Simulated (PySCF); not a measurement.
# hexafluoroethane (C2F6): NMR shifts at several levels of theory

How much do the NMR shifts of hexafluoroethane (C2F6) (`FC(F)(F)C(F)(F)F`) depend on the level of theory, and what does each level cost?

Computed with PySCF 2.14.0, with density-fitted response routines of our own, on a single molecule in the gas phase. Atoms are numbered from 0 throughout.

**Measured values to compare with.**

M. E. Harding, PhD thesis, Mainz 2008 (Harding, Lenhart, Auer, Gauss, JCP 2008, 128, 244111) reports, for the gas: ¹⁹F shielding of F0, F2, F3, F5, F6, F7 282.6 ppm.

The runs below are set against these values where they give the same quantity.

## 1. The starting structure

8 atoms, charge 0, multiplicity 1; geometry from: GFN2-xTB.

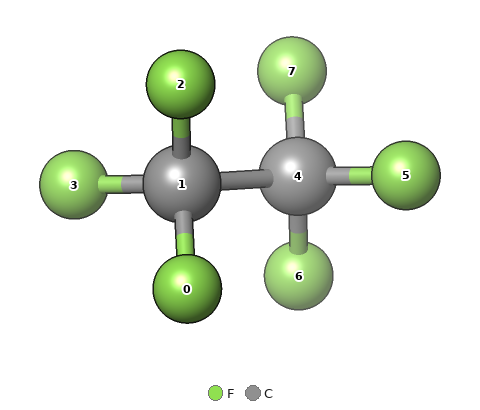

As it starts; fluorine green, carbon grey, atoms numbered; sticks join atoms by distance.

## 2. Geometry optimisation at PBE0-D3(BJ)/def2-SVP

Job settings and geometry (Å):

```
{"job": {"xc": "PBE0", "basis": "def2-SVP", "d3": "d3bj", "grid": 1, "kind": "geom"}, "charge": 0, "multiplicity": 1}
F      1.399414    -0.292322    -1.031753
C      0.768188    -0.069173     0.114777
F      1.260261     1.038854     0.656012
F      1.016651    -1.083283     0.935154
C     -0.765759     0.072656    -0.122341
F     -1.020441     1.084735    -0.942958
F     -1.256428    -1.037790    -0.660153
F     -1.392828     0.295735     1.026698
```

Standard output:

```text
step   0  E = -674.12320619  max force = 0.005978
step   1  E = -674.12370545  max force = 0.003172
step   2  E = -674.12393771  max force = 0.000501
step   3  E = -674.12394941  max force = 0.000263
optimisation converged
```

Wall time 12 s (1 thread, shared host).

Relaxation path:

```tsv
step	energy from step 0 (eV)	largest force component (eV/Å)
0	0.0000	0.3074
1	-0.0136	0.1631
2	-0.0199	0.0258
3	-0.0202	0.0135
```

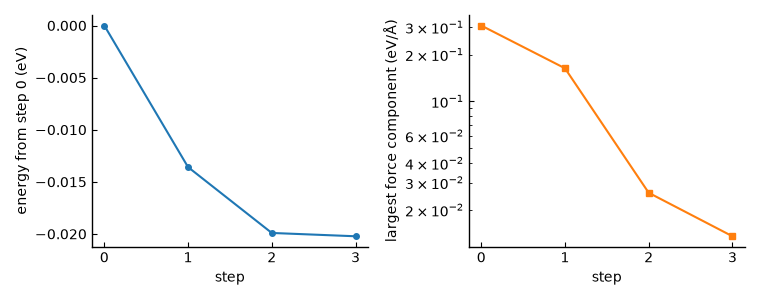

Energy and largest force along the relaxation.

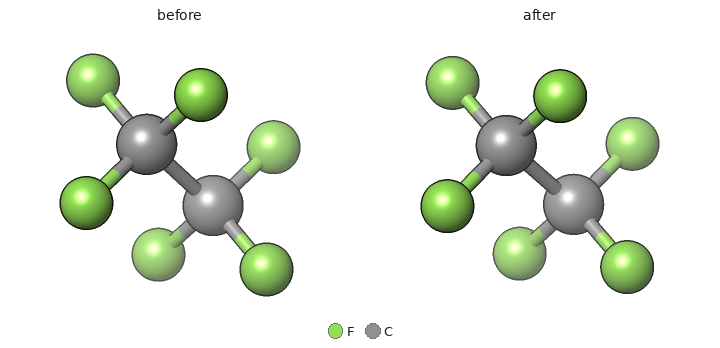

The geometry before (left) and after (right).

Distances of close pairs at the start and the end, largest changes first:

```tsv
bond	before (Å)	after (Å)	change (Å)
C1–C4	1.559	1.543	-0.016
C4–F7	1.328	1.323	-0.004
F0–C1	1.328	1.323	-0.004
C4–F6	1.328	1.324	-0.004
C1–F3	1.328	1.324	-0.004
C1–F2	1.328	1.324	-0.004
C4–F5	1.328	1.324	-0.004
```

The next job starts from the end point, and lists it.

```tsv
at the end point	value
point group (found at 0.08 Å tolerance)	D3d
rotational constants (GHz, main isotopes)	2.859, 1.857, 1.856
dipole moment (D)	0.00
```

## 3. NMR shieldings: PBE0/def2-SVP

Job settings and geometry (Å):

```
{"job": {"kind": "nmr", "xc": "PBE0", "basis": "def2-SVP", "pop": true}, "charge": 0, "multiplicity": 1}
F      1.389686    -0.297026    -1.013261
C      0.757388    -0.075488     0.127935
F      1.231334     1.030605     0.679267
F      0.969294    -1.094222     0.946169
C     -0.755110     0.077932    -0.134153
F     -0.967155     1.095587    -0.953563
F     -1.229240    -1.028888    -0.683944
F     -1.387139     0.300911     1.006985
```

Level: GIAO PBE0/def2-SVP NMR shielding, non-relativistic, gas phase.

Standard output:

```text
coarse grid: 8688 points
cycle   1  E = -673.7725109453  dE =  1.540e+00  |g| = 1.239e+00  |ddm| = 3.046e+00
cycle   2  E = -673.4435301234  dE =  3.290e-01  |g| = 1.928e+00  |ddm| = 1.973e+00
cycle   3  E = -674.0354509678  dE = -5.919e-01  |g| = 3.550e-02  |ddm| = 1.212e+00
cycle   4  E = -674.0356355325  dE = -1.846e-04  |g| = 1.204e-02  |ddm| = 3.457e-02
cycle   5  E = -674.0356559635  dE = -2.043e-05  |g| = 1.984e-03  |ddm| = 8.728e-03
cycle   6  E = -674.0356566584  dE = -6.949e-07  |g| = 3.734e-04  |ddm| = 1.891e-03
final grid: 92040 points
cycle   7  E = -674.1200928949  dE = -2.828e-05  |g| = 5.630e-03  |ddm| = 1.468e-02
cycle   8  E = -674.1200879108  dE =  4.984e-06  |g| = 8.008e-03  |ddm| = 8.503e-03
cycle   9  E = -674.1200982446  dE = -1.033e-05  |g| = 1.054e-04  |ddm| = 4.811e-03
cycle  10  E = -674.1200982466  dE = -2.018e-09  |g| = 3.498e-05  |ddm| = 1.381e-04
cycle  11  E = -674.1200982468  dE = -2.071e-10  |g| = 1.107e-05  |ddm| = 3.561e-05
converged SCF energy = -674.1200982468

GIAO shielding tensors (ppm)
atom      isotropic    diamagn.    paramagn.     s11        s22        s33       span
  0 F      297.776     470.557    -172.781    228.774    302.141    362.414    133.640
  1 C       73.745     246.084    -172.338     61.917     79.645     79.675     17.757
  2 F      297.705     470.577    -172.872    228.629    301.930    362.556    133.927
  3 F      297.666     470.593    -172.927    228.549    301.872    362.578    134.029
  4 C       73.744     246.082    -172.337     61.915     79.646     79.671     17.755
  5 F      297.702     470.565    -172.863    228.617    301.940    362.548    133.931
  6 F      297.689     470.579    -172.890    228.599    301.904    362.564    133.965
  7 F      297.752     470.587    -172.835    228.725    302.095    362.436    133.711
```

It took 5.4 s on 1 thread, shared host.

Shifts follow as δ = σ(reference) − σ, with reference shieldings (ppm) from runs at the same level and on the same kind of geometry: ¹³C TMS 193.7, ¹⁹F CFCl3 214.6. The references are single molecules in the gas phase, so shifts against H2O, NH3, PH3, H3PO4 or CFCl3 are not on the usual liquid scales and can be off by tens of ppm. Atoms listed in one row are averaged.

```tsv
atoms	environment	σ (ppm)	δ (ppm)	measured
C1, C4	CF3 carbon	73.7	120.0	–
F0, F2, F3, F5, F6, F7	fluorine of a CF3 group	297.7	-83.1	282.6 (σ)
```

Measured data from: gas, 300 K; M. E. Harding, PhD thesis, Mainz 2008 (Harding, Lenhart, Auer, Gauss, JCP 2008, 128, 244111). (σ) marks an absolute shielding.

The run also stored atomic charges by several schemes (e):

```tsv
atoms	Mulliken	IAO	Hirshfeld	ESP fit
F0, F2, F3, F5, F6, F7	-0.16	-0.26	-0.08	-0.12
C1, C4	0.48	0.77	0.23	0.36
```

ESP fit charges:

```tsv
atom	value (e)
F0	-0.12
C1	0.35
F2	-0.12
F3	-0.12
C4	0.37
F5	-0.12
F6	-0.12
F7	-0.12
```

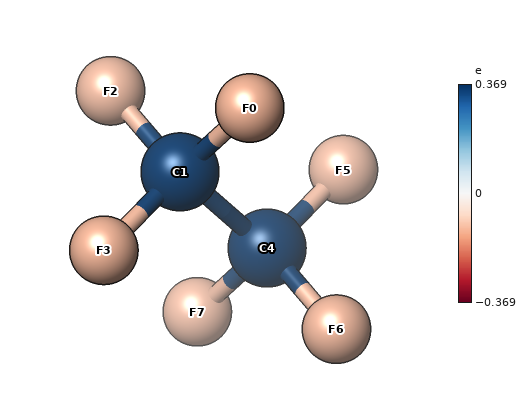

ESP fit charges, as colours on the atoms.

Mayer bond orders: F0–C1 1.13, C1–F2 1.13, C1–F3 1.13, C1–C4 0.90, C4–F5 1.13, C4–F6 1.13, C4–F7 1.13.

## 4. Nuclear shieldings: PBE0/def2-TZVP

Same as in step 3 but for these lines:

```diff
@@ -1,2 +1,2 @@
-{"job": {"kind": "nmr", "xc": "PBE0", "basis": "def2-SVP", "pop": true}, "charge": 0, "multiplicity": 1}
+{"job": {"kind": "nmr", "xc": "PBE0", "basis": "def2-TZVP", "pop": true}, "charge": 0, "multiplicity": 1}
 F      1.389686    -0.297026    -1.013261
```

Level: GIAO PBE0/def2-TZVP NMR shielding, non-relativistic, gas phase.

Standard output:

```text
coarse grid: 8688 points
cycle   1  E = -674.6757059465  dE =  1.612e+00  |g| = 1.238e+00  |ddm| = 2.496e+00
cycle   2  E = -674.3321279057  dE =  3.436e-01  |g| = 2.007e+00  |ddm| = 1.344e+00
cycle   3  E = -674.9168196483  dE = -5.847e-01  |g| = 3.742e-02  |ddm| = 7.964e-01
cycle   4  E = -674.9170080699  dE = -1.884e-04  |g| = 1.723e-02  |ddm| = 3.448e-02
cycle   5  E = -674.9170470429  dE = -3.897e-05  |g| = 2.505e-03  |ddm| = 1.111e-02
cycle   6  E = -674.9170481286  dE = -1.086e-06  |g| = 5.027e-04  |ddm| = 2.185e-03
final grid: 92040 points
cycle   7  E = -674.9334121364  dE = -9.883e-05  |g| = 3.562e-03  |ddm| = 3.766e-02
cycle   8  E = -674.9334109369  dE =  1.200e-06  |g| = 4.602e-03  |ddm| = 3.929e-03
cycle   9  E = -674.9334141691  dE = -3.232e-06  |g| = 4.509e-04  |ddm| = 2.065e-03
cycle  10  E = -674.9334141920  dE = -2.286e-08  |g| = 1.384e-04  |ddm| = 2.824e-04
cycle  11  E = -674.9334141950  dE = -2.968e-09  |g| = 1.653e-05  |ddm| = 9.473e-05
cycle  12  E = -674.9334141950  dE = -3.160e-11  |g| = 4.564e-06  |ddm| = 1.275e-05
converged SCF energy = -674.9334141950

GIAO shielding tensors (ppm)
atom      isotropic    diamagn.    paramagn.     s11        s22        s33       span
  0 F      273.949     467.242    -193.294    198.027    273.037    350.782    152.754
  1 C       62.829     244.935    -182.105     48.649     69.907     69.933     21.284
  2 F      273.878     467.248    -193.370    197.881    272.821    350.933    153.051
  3 F      273.833     467.260    -193.427    197.795    272.755    350.950    153.155
  4 C       62.828     244.934    -182.106     48.647     69.907     69.930     21.283
  5 F      273.873     467.240    -193.368    197.867    272.829    350.923    153.056
  6 F      273.861     467.249    -193.388    197.850    272.792    350.940    153.089
  7 F      273.922     467.263    -193.341    197.975    272.988    350.803    152.828
```

It took 20 s on 1 thread, shared host.

In short: δ C1 123.8, F0 -95.0 ppm (means over like atoms).

## 5. Nuclear shieldings: PBE0/cc-pVDZ

Same as in step 4 but for these lines:

```diff
@@ -1,2 +1,2 @@
-{"job": {"kind": "nmr", "xc": "PBE0", "basis": "def2-TZVP", "pop": true}, "charge": 0, "multiplicity": 1}
+{"job": {"kind": "nmr", "xc": "PBE0", "basis": "cc-pVDZ", "pop": true}, "charge": 0, "multiplicity": 1}
 F      1.389686    -0.297026    -1.013261
```

Method: GIAO PBE0/cc-pVDZ NMR shielding, non-relativistic, gas phase.

Standard output:

```text
coarse grid: 8688 points
cycle   1  E = -674.4054106050  dE =  1.625e+00  |g| = 1.243e+00  |ddm| = 4.974e+00
cycle   2  E = -674.0580564286  dE =  3.474e-01  |g| = 1.961e+00  |ddm| = 3.964e+00
cycle   3  E = -674.6668274158  dE = -6.088e-01  |g| = 3.120e-02  |ddm| = 2.408e+00
cycle   4  E = -674.6669838090  dE = -1.564e-04  |g| = 9.028e-03  |ddm| = 4.332e-02
cycle   5  E = -674.6669950342  dE = -1.123e-05  |g| = 1.435e-03  |ddm| = 1.023e-02
cycle   6  E = -674.6669953709  dE = -3.366e-07  |g| = 3.908e-04  |ddm| = 2.945e-03
final grid: 92040 points
cycle   7  E = -674.6684552383  dE = -3.674e-05  |g| = 6.112e-03  |ddm| = 3.875e-02
cycle   8  E = -674.6684490425  dE =  6.196e-06  |g| = 8.865e-03  |ddm| = 1.760e-02
cycle   9  E = -674.6684616526  dE = -1.261e-05  |g| = 1.365e-04  |ddm| = 1.037e-02
cycle  10  E = -674.6684616559  dE = -3.310e-09  |g| = 3.185e-05  |ddm| = 2.797e-04
cycle  11  E = -674.6684616561  dE = -1.125e-10  |g| = 1.832e-05  |ddm| = 6.007e-05
converged SCF energy = -674.6684616561

GIAO shielding tensors (ppm)
atom      isotropic    diamagn.    paramagn.     s11        s22        s33       span
  0 F      295.118     470.953    -175.834    228.460    295.957    360.937    132.477
  1 C       77.499     248.688    -171.188     66.533     82.968     82.997     16.463
  2 F      295.042     470.970    -175.928    228.307    295.734    361.086    132.780
  3 F      295.004     470.985    -175.980    228.229    295.676    361.107    132.878
  4 C       77.498     248.685    -171.187     66.532     82.970     82.992     16.461
  5 F      295.039     470.959    -175.920    228.296    295.746    361.076    132.780
  6 F      295.026     470.972    -175.946    228.278    295.707    361.095    132.817
  7 F      295.094     470.980    -175.886    228.411    295.910    360.959    132.548
```

Wall time 6.2 s (1 thread, shared host).

Key values: δ C1 119.3, F0 -94.1 ppm (means over like atoms).

## 6. Nuclear shieldings: PBE0/cc-pVTZ

Same as in step 5 but for these lines:

```diff
@@ -1,2 +1,2 @@
-{"job": {"kind": "nmr", "xc": "PBE0", "basis": "cc-pVDZ", "pop": true}, "charge": 0, "multiplicity": 1}
+{"job": {"kind": "nmr", "xc": "PBE0", "basis": "cc-pVTZ", "pop": true}, "charge": 0, "multiplicity": 1}
 F      1.389686    -0.297026    -1.013261
```

Method: GIAO PBE0/cc-pVTZ NMR shielding, non-relativistic, gas phase.

Standard output:

```text
coarse grid: 8688 points
cycle   1  E = -674.6533724731  dE =  1.596e+00  |g| = 1.238e+00  |ddm| = 4.985e+00
cycle   2  E = -674.3152151657  dE =  3.382e-01  |g| = 2.006e+00  |ddm| = 3.230e+00
cycle   3  E = -674.8927077575  dE = -5.775e-01  |g| = 3.631e-02  |ddm| = 1.970e+00
cycle   4  E = -674.8928858401  dE = -1.781e-04  |g| = 1.619e-02  |ddm| = 4.496e-02
cycle   5  E = -674.8929188607  dE = -3.302e-05  |g| = 2.314e-03  |ddm| = 1.744e-02
cycle   6  E = -674.8929197681  dE = -9.073e-07  |g| = 4.956e-04  |ddm| = 4.065e-03
final grid: 92040 points
cycle   7  E = -674.8938875800  dE = -8.459e-05  |g| = 5.501e-03  |ddm| = 3.932e-02
cycle   8  E = -674.8938831954  dE =  4.385e-06  |g| = 7.897e-03  |ddm| = 1.336e-02
cycle   9  E = -674.8938920438  dE = -8.848e-06  |g| = 1.895e-04  |ddm| = 7.617e-03
cycle  10  E = -674.8938920482  dE = -4.422e-09  |g| = 5.213e-05  |ddm| = 2.914e-04
cycle  11  E = -674.8938920486  dE = -4.127e-10  |g| = 1.623e-05  |ddm| = 9.154e-05
converged SCF energy = -674.8938920486

GIAO shielding tensors (ppm)
atom      isotropic    diamagn.    paramagn.     s11        s22        s33       span
  0 F      277.374     469.515    -192.141    202.150    276.824    353.147    150.997
  1 C       64.564     244.142    -179.578     50.434     71.617     71.643     21.208
  2 F      277.302     469.526    -192.224    202.003    276.608    353.297    151.293
  3 F      277.264     469.541    -192.278    201.926    276.548    353.316    151.390
  4 C       64.563     244.142    -179.579     50.432     71.617     71.640     21.208
  5 F      277.300     469.517    -192.218    201.993    276.618    353.288    151.295
  6 F      277.286     469.529    -192.242    201.974    276.581    353.304    151.329
  7 F      277.349     469.540    -192.191    202.102    276.777    353.169    151.067
```

It took 17 s on 1 thread, shared host.

This run: δ C1 122.7, F0 -94.7 ppm (means over like atoms).

## 7. Shielding tensors: PBE0/aug-cc-pVDZ

Same as in step 6 but for these lines:

```diff
@@ -1,2 +1,2 @@
-{"job": {"kind": "nmr", "xc": "PBE0", "basis": "cc-pVTZ", "pop": true}, "charge": 0, "multiplicity": 1}
+{"job": {"kind": "nmr", "xc": "PBE0", "basis": "aug-cc-pVDZ", "pop": true}, "charge": 0, "multiplicity": 1}
 F      1.389686    -0.297026    -1.013261
```

Level: GIAO PBE0/aug-cc-pVDZ NMR shielding, non-relativistic, gas phase.

Standard output:

```text
coarse grid: 8688 points
cycle   1  E = -674.5003310609  dE =  1.630e+00  |g| = 1.139e+00  |ddm| = 4.952e+00
cycle   2  E = -674.2038438118  dE =  2.965e-01  |g| = 1.819e+00  |ddm| = 3.585e+00
cycle   3  E = -674.7231448794  dE = -5.193e-01  |g| = 4.323e-02  |ddm| = 2.218e+00
cycle   4  E = -674.7234034510  dE = -2.586e-04  |g| = 1.923e-02  |ddm| = 7.537e-02
cycle   5  E = -674.7234608833  dE = -5.743e-05  |g| = 2.380e-03  |ddm| = 2.572e-02
cycle   6  E = -674.7234619473  dE = -1.064e-06  |g| = 4.375e-04  |ddm| = 4.790e-03
final grid: 92040 points
cycle   7  E = -674.7249321606  dE = -4.091e-05  |g| = 6.154e-03  |ddm| = 6.609e-02
cycle   8  E = -674.7249256482  dE =  6.512e-06  |g| = 9.057e-03  |ddm| = 1.788e-02
cycle   9  E = -674.7249385977  dE = -1.295e-05  |g| = 1.651e-04  |ddm| = 1.019e-02
cycle  10  E = -674.7249386026  dE = -4.909e-09  |g| = 4.412e-05  |ddm| = 3.805e-04
cycle  11  E = -674.7249386029  dE = -2.985e-10  |g| = 1.704e-05  |ddm| = 8.823e-05
converged SCF energy = -674.7249386029

GIAO shielding tensors (ppm)
atom      isotropic    diamagn.    paramagn.     s11        s22        s33       span
  0 F      286.102     467.409    -181.307    215.480    285.541    357.285    141.805
  1 C       77.130     235.436    -158.305     62.965     84.202     84.225     21.260
  2 F      286.036     467.424    -181.388    215.343    285.331    357.434    142.091
  3 F      285.992     467.429    -181.436    215.259    285.266    357.451    142.192
  4 C       77.129     235.434    -158.305     62.963     84.203     84.222     21.259
  5 F      286.031     467.422    -181.391    215.328    285.340    357.425    142.097
  6 F      286.019     467.426    -181.407    215.313    285.302    357.440    142.127
  7 F      286.076     467.416    -181.340    215.431    285.493    357.305    141.874
```

Run time: 12 s. Hardware: 1 thread, shared host.

This run: δ C1 118.0, F0 -91.9 ppm (means over like atoms).

## 8. Shielding tensors: PBE0/IGLO-III

Same as in step 7 but for these lines:

```diff
@@ -1,2 +1,2 @@
-{"job": {"kind": "nmr", "xc": "PBE0", "basis": "aug-cc-pVDZ", "pop": true}, "charge": 0, "multiplicity": 1}
+{"job": {"kind": "nmr", "xc": "PBE0", "basis": "IGLO-III", "pop": true}, "charge": 0, "multiplicity": 1}
 F      1.389686    -0.297026    -1.013261
```

With the program's defaults for keys left out, this is: GIAO PBE0/IGLO-III NMR shielding, non-relativistic, gas phase.

Standard output:

```text
coarse grid: 8688 points
cycle   1  E = -674.6784360727  dE =  1.629e+00  |g| = 1.244e+00  |ddm| = 2.343e+00
cycle   2  E = -674.3307004281  dE =  3.477e-01  |g| = 2.026e+00  |ddm| = 1.111e+00
cycle   3  E = -674.9221872045  dE = -5.915e-01  |g| = 4.108e-02  |ddm| = 6.525e-01
cycle   4  E = -674.9224021263  dE = -2.149e-04  |g| = 1.887e-02  |ddm| = 2.843e-02
cycle   5  E = -674.9224479515  dE = -4.583e-05  |g| = 2.759e-03  |ddm| = 7.721e-03
cycle   6  E = -674.9224491986  dE = -1.247e-06  |g| = 5.873e-04  |ddm| = 1.593e-03
final grid: 92040 points
cycle   7  E = -674.9391345059  dE = -1.242e-04  |g| = 4.895e-03  |ddm| = 4.717e-02
cycle   8  E = -674.9391314224  dE =  3.083e-06  |g| = 6.708e-03  |ddm| = 3.612e-03
cycle   9  E = -674.9391378283  dE = -6.406e-06  |g| = 3.053e-04  |ddm| = 2.128e-03
cycle  10  E = -674.9391378388  dE = -1.048e-08  |g| = 9.783e-05  |ddm| = 1.364e-04
cycle  11  E = -674.9391378403  dE = -1.537e-09  |g| = 2.001e-05  |ddm| = 5.250e-05
cycle  12  E = -674.9391378404  dE = -5.184e-11  |g| = 7.717e-06  |ddm| = 9.038e-06
converged SCF energy = -674.9391378404

GIAO shielding tensors (ppm)
atom      isotropic    diamagn.    paramagn.     s11        s22        s33       span
  0 F      271.524     462.140    -190.616    195.803    270.155    348.613    152.810
  1 C       59.175     251.736    -192.560     44.542     66.479     66.505     21.963
  2 F      271.454     462.158    -190.704    195.656    269.935    348.772    153.116
  3 F      271.409     462.171    -190.761    195.569    269.870    348.789    153.220
  4 C       59.174     251.737    -192.563     44.540     66.480     66.503     21.963
  5 F      271.449     462.145    -190.695    195.641    269.945    348.762    153.121
  6 F      271.436     462.159    -190.723    195.625    269.906    348.779    153.154
  7 F      271.497     462.169    -190.672    195.751    270.105    348.634    152.883
```

Run time: 23 s. Hardware: 1 thread, shared host.

Key values: δ C1 124.6, F0 -96.8 ppm (means over like atoms).

## 9. Run by run: NMR shifts

Shifts (ppm), means over like atoms, with basis size and wall time:

```tsv
run	C1	F0	functions	time
PBE0/def2-SVP	120.0	-83.1	112	5.4 s
PBE0/def2-TZVP	123.8	-95.0	248	20 s
PBE0/cc-pVDZ	119.3	-94.1	112	6.2 s
PBE0/cc-pVTZ	122.7	-94.7	240	17 s
PBE0/aug-cc-pVDZ	118.0	-91.9	184	12 s
PBE0/IGLO-III	124.6	-96.8	280	23 s
```

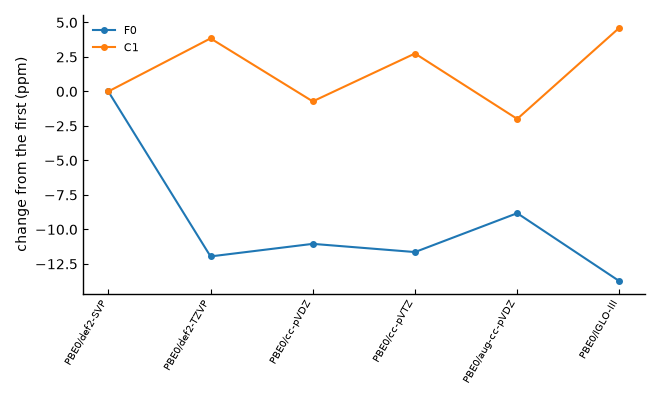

How the tabulated atoms move from run to run.

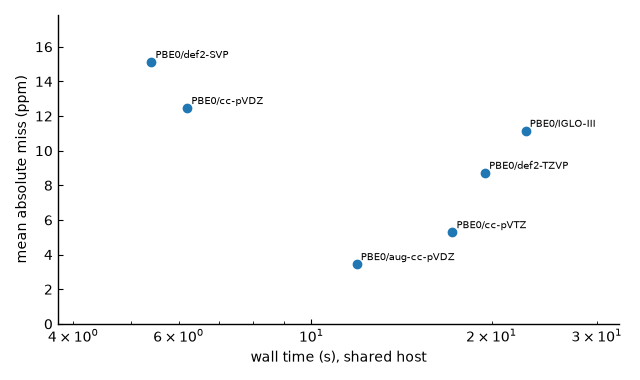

Cost against miss for the one measured ¹⁹F shielding.

## 10. Results

| quantity | value |
| --- | --- |
| point group | D3d |
| rotational constants (main isotopes) | 2.86, 1.86, 1.86 GHz |
| ¹³C shifts against TMS (PBE0/def2-SVP, means over atoms taken as alike) | 120.0 ppm |
| ¹⁹F shifts against CFCl3 (PBE0/def2-SVP, means over atoms taken as alike) | -83.1 ppm |
| measured, and computed on the same scale | F0 σ 282.6, 297.7 ppm |
| range of the shift of F0 | -96.8 to -83.1 ppm |

What this shows: Single values in the summary come from the first run of each kind that ended normally (PBE0/def2-SVP), which need not be the best level. The optimisation took 3 steps and gained 0.020 eV; among the close pairs (by a distance rule), C1–C4 changed most, from 1.559 to 1.543 Å. No frequency check was run at this level, so the end point may be a saddle. At PBE0/def2-SVP: The widest tensor belongs to F0, F2, F3, F5, F6, F7: span 134 ppm, with a paramagnetic part of -173 ppm. The one measured ¹⁹F shielding is missed by +15.1 ppm (computed less measured, unscaled). Vibration and temperature are missing from the calculation, so part of the miss against the measured shifts is not the functional's. In ppm, F0 (with its like atoms) moves most: its shift spreads over 13.8 ppm, from -96.8 (PBE0/IGLO-III) to -83.1 (PBE0/def2-SVP). For the one measured ¹⁹F shielding, PBE0/aug-cc-pVDZ misses least (3.4 ppm, 12 s) and PBE0/def2-SVP most (15.1 ppm, 5.4 s). One molecule ranks no method: errors cancel, and vibration and temperature are missing from all runs.
